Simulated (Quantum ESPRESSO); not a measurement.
# Band structures of BeS and BeTe

BeS and BeTe in one structure type (F4̄3m), both from a PBE calculation by Quantum ESPRESSO. They differ in one element alone, S and Te, which stand in one column of the periodic table. Each panel has its zero at its own valence-band top.

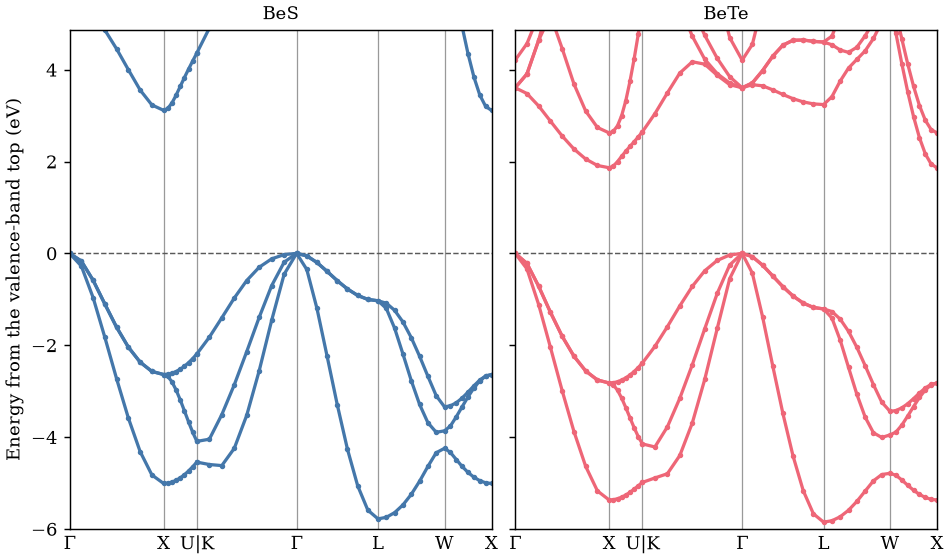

| compound | a (Å) | gap on the path (eV) | kind | valence top | conduction bottom |
| --- | --- | --- | --- | --- | --- |
| BeS | 4.85 | 3.11 | indirect | Γ | X |
| BeTe | 5.54 | 1.86 | indirect | Γ | X |

From BeS to BeTe the gap falls, from 3.11 to 1.86 eV. Both gaps are indirect on this path. Spin–orbit coupling is left out, which matters most for the heaviest of them.

Measured cost of this study's runs, whether or not they are used above (Quantum ESPRESSO's pw.x, PBE, 2 atoms, cutoff 76 Ry), on shared hosts:

| run | formula | k-mesh | hardware | wall time |
| --- | --- | --- | --- | --- |
| SCF | BeS | 8×8×8 | 4 MPI ranks of Arm Neoverse V1 | 3.5 s |
| bands at fixed density | BeS | – | 4 MPI ranks of Arm Neoverse V1 | 2.8 s |
| SCF | BeTe | 6×6×6 | 4 MPI ranks of Arm Neoverse V2 | 4 s |
| bands at fixed density | BeTe | – | 4 MPI ranks of Arm Neoverse V2 | 3.8 s |

Each time is that of one step. Some steps read the files of earlier runs, which need not all be listed here.

[This study's Quantum ESPRESSO runs used version 7.5.]
